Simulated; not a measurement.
# ThNF: single-point calculation

The run: single-point calculation of ThNF (R-3m, 6 atoms in the cell). Method and program: DFT PBE, scalar-relativistic, plane waves, PAW, no spin polarisation.

The structure derives from a Materials Project entry. Figures and captions count atoms from 1; the log counts them from 0 in places.

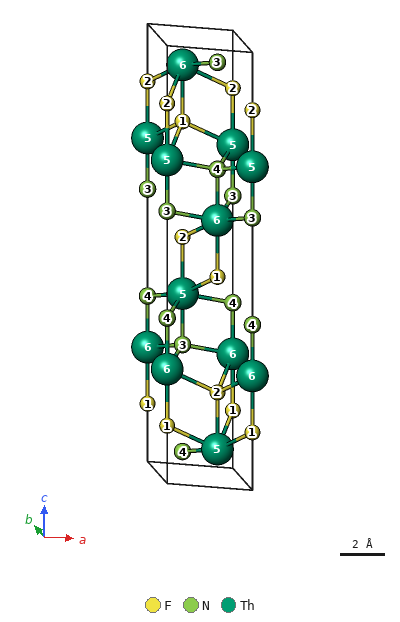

Fig. 1: The structure (ball-and-stick view of the cell 3 times as large as that of the calculation, set on its symmetry axes, seen slightly off an axis; atoms are numbered from 1 in the order of the input).

The input:
```yaml
crystal:
  lattice:
    - [2.0648595914, 1.1921472409, 6.971033033]
    - [-2.0648595914, 1.1921472409, 6.971033033]
    - [0.0, -2.3842944818, 6.971033033]
  atoms:
    - { symbol: F, position: [0.13195481, 0.13195481, 0.13195481] }
    - { symbol: F, position: [0.86804519, 0.86804519, 0.86804519] }
    - { symbol: "N", position: [0.62213807, 0.62213807, 0.62213807] }
    - { symbol: "N", position: [0.37786193, 0.37786193, 0.37786193] }
    - { symbol: Th, position: [0.73884446, 0.73884446, 0.73884446] }
    - { symbol: Th, position: [0.26115554, 0.26115554, 0.26115554] }
basis:
  ecutwfc: 420
  ecutrho_ratio: 4
kpoints:
  mp_grid: { grid: [6, 6, 6] }
hamiltonian:
  xc: pbe
scf:
  occupations: { method: gaussian, width: 0.05 }
output:
  forces: true
  stress: true
  eigenvalues: true
```

Launched with:
```bash
dft run input.yaml --threads 8 --pin off --max-ram 12288MiB --backend cpu --events-out ev --progress --plain --runs-dir out
```

Output:
```
basis.fft_grid_basis auto: the FFT boxes are laid along the combinations [[1, 0, -1], [0, 1, -1], [0, 0, 1]] of the cell's own vectors, 4.130, 4.130 and 7.368 Å long. The dense box has 30×30×50 points. Along the cell's own vectors, as sized, it would have 50×50×50, 2.78 times as many. Of the 12 symmetry operations that the crystal satisfies within crystal.symmetry.tolerance (time reversal apart; of a slab, those that keep its plane) the dense box along the cell's own vectors carries 12, and the one as laid loses 8 of those. basis.fft_grid_basis: typed keeps the cell's own vectors: state it where this run's energies or levels are differenced outside the engine with another run's, or held beside a run that keeps those vectors.
Engine: dft, aarch64-unknown-linux-gnu
Pseudopotentials: kind: paw
Pseudopotential: F, paw, valence charge 7, recommended cutoff 420 eV (normal), F.paw
Pseudopotential: N, paw, valence charge 5, recommended cutoff 420 eV (normal), N.paw
Pseudopotential: Th, paw, valence charge 12, recommended cutoff 420 eV (normal), Th.paw
Functional definition: PBE
  parameter kappa = 0.804
  parameter beta = 0.06672455060314922
  exchange = pbe_x(kappa = kappa, mu = beta*pi^2/3)
  correlation = pbe_c(beta = beta)
Crystal: 6 atoms, lattice volume = 102.960 Å³
Basis set: ecut = 420 eV, 1985 PW (Γ), FFT grids on a1−a3, a2−a3, a3, exchange–correlation on 60×60×100 points (8 copies of the dense FFT grid, shifted against one another)
Bands: 30, of which v1, the nominal top of the filled ones, is band 24 counted from 1 (23 counted from 0)
Symmetry: 12 space group operations
Space group: R-3m (ITA 166), of the structure as read, at distance tolerance 4.7e-5 Å
k-points: 32 of 216
Non-local potential: F, projectors of the file, l = 0: 2, l = 1: 2, l = 2: 1
Non-local potential: N, projectors of the file, l = 0: 2, l = 1: 2, l = 2: 1
Non-local potential: Th, projectors of the file, l = 0: 3, l = 1: 2, l = 2: 2, l = 3: 3
PAW form: soft (Blöchl's): semilocal exchange-correlation on the pseudo side does not see the compensation charge
PAW one-centre angular grid: F, 110 points (default); XC on 64 Gauss nodes
PAW one-centre angular grid: N, 110 points (default); XC on 64 Gauss nodes
PAW one-centre angular grid: Th, 590 points (default); XC on 64 Gauss nodes
Initial density: superposition of atomic densities (neutral atoms: chi_scale 0, normalization atom), corrected by the library's trained network
Initial wavefunctions: pseudopotential atomic-orbital guess
Functional: x = pbe(κ = 0.804, μ = 0.2195149727645171), c = pbe(β = 0.06672455060314922)
SCF iter   1: F=—  HF=-28863.177969 eV  |F-HF|=—  |Δ(HF+E_count)|=         —  Δρ=3.22e-3  dr2=5.03e-3  ethr=1.77e-3  ⟨swp⟩=5.1  Hψ=4205  notcnv=0
preconditioner: auto → Resta (q_TF=auto, 2.402 Å⁻¹)  ε∞=4.6  [insulator: Δε(μ)=2.212 eV  Ē_g=12.859 eV  σ=0.050 eV  W_gap=1.00  n_scr=28 (ndim 8)  ℏωp=24.3 eV  f_vac=0.041  D(μ)=0.00/eV (n_scr^D=0)  ε∞_Penn≈4.6]
SCF iter   2: F=—  HF=-28863.182138 eV  |F-HF|=—  |Δ(HF+E_count)|=   4.17e-3  Δρ=1.80e-3  dr2=1.60e-3  ethr=1.05e-5  ⟨swp⟩=2.3  Hψ=2073  notcnv=0  defer=6
SCF iter   3: F=—  HF=-28863.184100 eV  |F-HF|=—  |Δ(HF+E_count)|=   1.96e-3  Δρ=8.67e-4  dr2=5.25e-4  ethr=3.34e-6  ⟨swp⟩=2.0  Hψ=1500  notcnv=0  defer=1
automatic band count: iteration 3 solves 29 bands in place of 30: the levels show a gap, and the empty bands left out lie too high to hold charge; the band table lists the bands solved (type scf.n_extra_bands for more)
SCF iter   4: F=—  HF=-28863.184021 eV  |F-HF|=—  |Δ(HF+E_count)|=   7.91e-5  Δρ=1.36e-4  dr2=2.02e-5  ethr=1.09e-6  ⟨swp⟩=2.0  Hψ=1617  notcnv=0  defer=1
SCF iter   5: F=—  HF=-28863.184103 eV  |F-HF|=—  |Δ(HF+E_count)|=   8.22e-5  Δρ=8.42e-5  dr2=7.40e-6  ethr=4.21e-8  ⟨swp⟩=2.5  Hψ=1524  notcnv=0  defer=1
SCF iter   6: F=—  HF=-28863.184105 eV  |F-HF|=—  |Δ(HF+E_count)|=   1.52e-6  Δρ=3.49e-5  dr2=1.49e-6  ethr=1.54e-8  ⟨swp⟩=2.0  Hψ=1361  notcnv=0  defer=1
SCF iter   7: F=—  HF=-28863.184106 eV  |F-HF|=—  |Δ(HF+E_count)|=   8.06e-7  Δρ=8.57e-6  dr2=1.08e-7  ethr=3.10e-9  ⟨swp⟩=2.0  Hψ=1329  notcnv=0  defer=2
SCF iter   8: F=-28863.184106 eV  HF=-28863.184106 eV  |F-HF|=1.28e-8  |Δ(HF+E_count)|=   2.56e-7  Δρ=2.47e-6  dr2=9.85e-9  ethr=2.08e-10  ⟨swp⟩=10.3  Hψ=4356  notcnv=0
SCF 1 converged in 8 iterations: F = -28863.184106 eV  dr2 = 9.85e-9
  greatest PAW one-centre occupation: 0.979 electrons in one spin orbital (limit 2), on the Th atom at site 5 (counted from 0), in its partial waves of l = 0
```

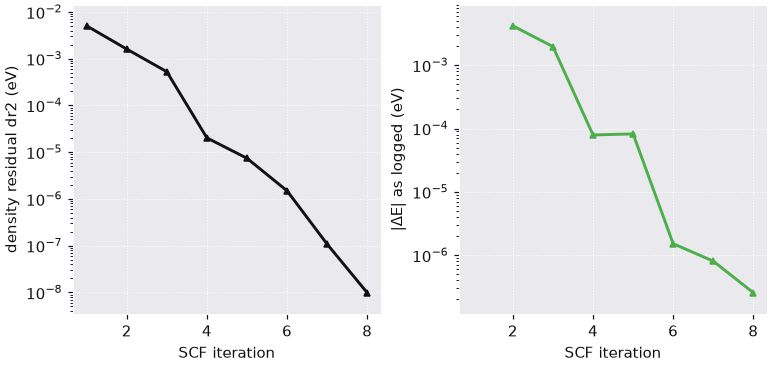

Fig. 2: Convergence of the self-consistent field: density residual dr2 and size of the energy change against the SCF iteration. The residual falls at every step.

```
SCF converged after 8 iterations
Free energy (F): -28863.184106 eV
Harris-Foulkes:  -28863.184106 eV  (|F-HF|=1.28e-8)
Internal energy: -28863.184106 eV  (E = F + TS)
E sigma→0 (E₀):  -28863.184106 eV
Fermi energy:    11.893287 eV
--- Per-component energies (eV) ---
  E_band       = -57.506413
  E_kinetic    = 1118.445239
  E_local      = -2301.225102  (includes V_loc(G=0)·N_el)
  E_nonlocal   = 553.968865
  E_hartree    = 772.285417
  E_xc         = -1057.144471
  E_vxc        = -711.442742  (∫ρ·V_xc dr)
  E_paw        = -24751.338194  (= ΣΔE_a)
  E_vpaw       = -261.826558  (= ΣTr[D̂ρ^β])
  E_aug_tail   = 0.004292  (compensation charges beyond the density's cutoff)
  E_ewald      = -3198.180152
  E_smearing   = -0.000000  (= −TS)
  E_closure    = 0.000000  (closes the sum)
  Σ components = -28863.184106   (vs F -28863.184106, Δ=0.00e0)
--- Forces (eV/Å), atoms counted from 1 ---
  atom   1  F     -0.00000000     0.00000000    -0.05317965
  atom   2  F      0.00000000    -0.00000000     0.05317965
  atom   3  N      0.00000000    -0.00000000     0.11081591
  atom   4  N      0.00000000     0.00000000    -0.11081591
  atom   5  Th     0.00000000     0.00000000    -0.97624859
  atom   6  Th     0.00000000    -0.00000000     0.97624859
  max |Σ_I F_I| component: 1.11e-16 eV/Å
--- Stress (GPa, compression-positive) ---
      -10.706950       0.000000       0.000000
        0.000000     -10.706950       0.000000
        0.000000       0.000000     -10.146895
  P = ⅓ Tr σ = -10.5203 GPa (-105.203 kbar)
--- Band table (eV; the first three rows and the last of 32) ---
  k-point 0: bands = ["-27.6003", "-27.5361", "-13.2125", "-12.7826", "-6.3105", "-5.4332", "-5.4332", "-5.2689", "-5.2514", "-5.2514", "-1.3075", "-0.6296", "4.6650", "4.8802", "4.8802", "5.5564", "5.5568", "5.5568", "8.7392", "8.7392", "8.8594", "8.8594", "9.0045", "9.9026", "12.9953", "14.1542", "14.2255", "14.2854", "14.2854"]
  k-point 1: bands = ["-27.5878", "-27.5316", "-13.1965", "-12.8209", "-6.4326", "-5.7609", "-5.4849", "-5.3235", "-5.3012", "-5.2380", "-0.9648", "-0.4376", "4.7249", "4.9201", "5.0047", "5.4860", "5.6778", "5.6986", "8.4657", "8.7994", "8.8753", "9.0371", "9.1417", "9.9071", "13.3489", "14.1117", "14.1528", "14.2516", "14.2927"]
  k-point 2: bands = ["-27.5601", "-27.5252", "-13.1523", "-12.9111", "-6.6292", "-6.2935", "-5.5848", "-5.4544", "-5.3983", "-5.2225", "-0.3872", "-0.0972", "4.9152", "4.9922", "5.0058", "5.6343", "5.7459", "5.8808", "8.1737", "8.9980", "9.0229", "9.3021", "9.7517", "9.9706", "13.3820", "14.0213", "14.1231", "14.2191", "14.3455"]
  k-point 31: bands = ["-27.5920", "-27.5446", "-13.2076", "-12.7824", "-6.4371", "-5.4078", "-5.4078", "-5.2788", "-5.2788", "-5.0913", "-1.3387", "-0.7328", "4.8701", "4.9570", "4.9570", "5.5035", "5.5035", "5.6642", "8.7005", "8.7005", "8.7643", "8.8315", "8.8315", "9.5475", "13.2725", "14.1181", "14.2664", "14.2664", "14.3212"]
```

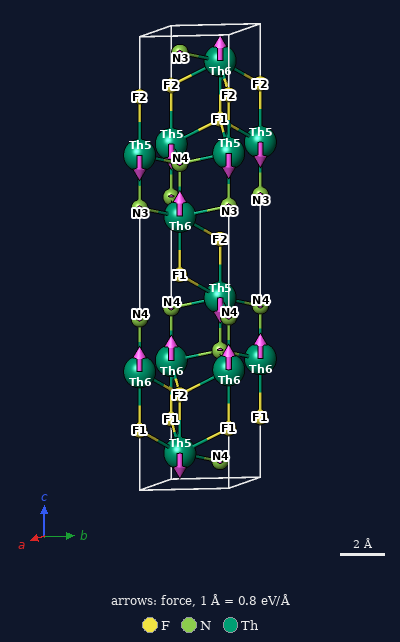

Fig. 3: Forces on the atoms as pink arrows (ball-and-stick view of the cell 3 times as large as that of the calculation, set on its symmetry axes, seen slightly off an axis; atoms are numbered from 1 in the order of the input); the smallest are left out. The largest act on Th5, Th6 (0.98 eV/Å). The geometry is not a stationary point of this energy.

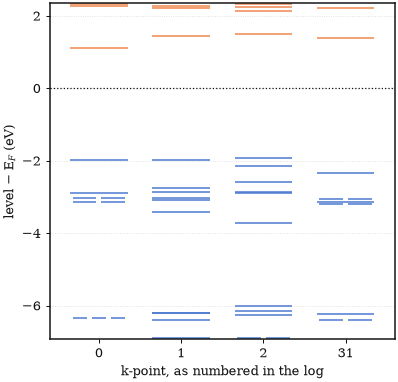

Fig. 4: Kohn–Sham levels near the Fermi level (dotted) at the few k-points that the log prints; levels within 0.02 eV of each other stand side by side. Among these points the highest filled and lowest empty levels are 3.02 eV apart; the gap on the full mesh, 2.21 eV, has an edge at a point that isn't printed.

Key numbers:

| quantity | value |
| --- | --- |
| outcome | converged |
| space group (tolerance 0.01 Å) | R-3m (166) |
| electrons treated | 48 |
| free energy | −28863.1841 eV |
| Fermi energy | 11.893 eV |
| gap on the k-point mesh | 2.21 eV |
| pressure | −10.52 GPa |
| largest force (length of the vector) | 0.976 eV/Å |
| hardware | 8 threads of Arm Neoverse V1, 24 GiB of memory available, shared host |
| wall time | 1.1 s (CPU time 7.1 s) |
| peak memory | 0.54 GiB |

Remarks:

Spin–orbit coupling is left out, which matters for Th. The cell is under a tension of 10.5 GPa at this level, so it is not at its equilibrium volume.
